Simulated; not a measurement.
# Which axis? Three views of Al₃Pt₂

Al₃Pt₂ (space group P3̄m1, No. 164), with a = 4.206 Å and c = 5.179 Å. This is the relaxed structure, by PBEsol.

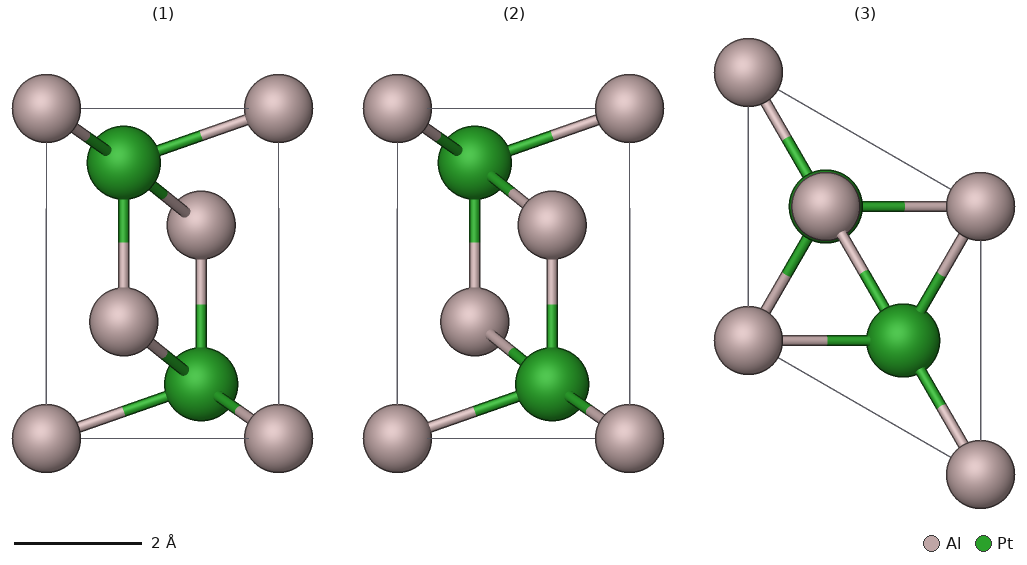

**Which panel looks down c?** Panel (3). Down c the outline of a hexagonal cell is a rhombus with angles of 60° and 120°, 4.21 Å on a side. The other two show rectangles of 3.64 by 5.18 Å, since a and b make an angle of 120° and so one of them is seen foreshortened.

Atoms that lie behind one another merge in such a view: the 12 balls drawn show at 8 places down a, 8 places down b and 6 places down c.

The run says nothing on whether this crystal structure is the stable one.

Cost of the run (cell relaxation, PBEsol, Al3Pt2, 5 atoms, k-mesh 11×11×8, cutoff 420 eV): 10 s of wall time on 4 threads of Arm Neoverse V2, shared host.
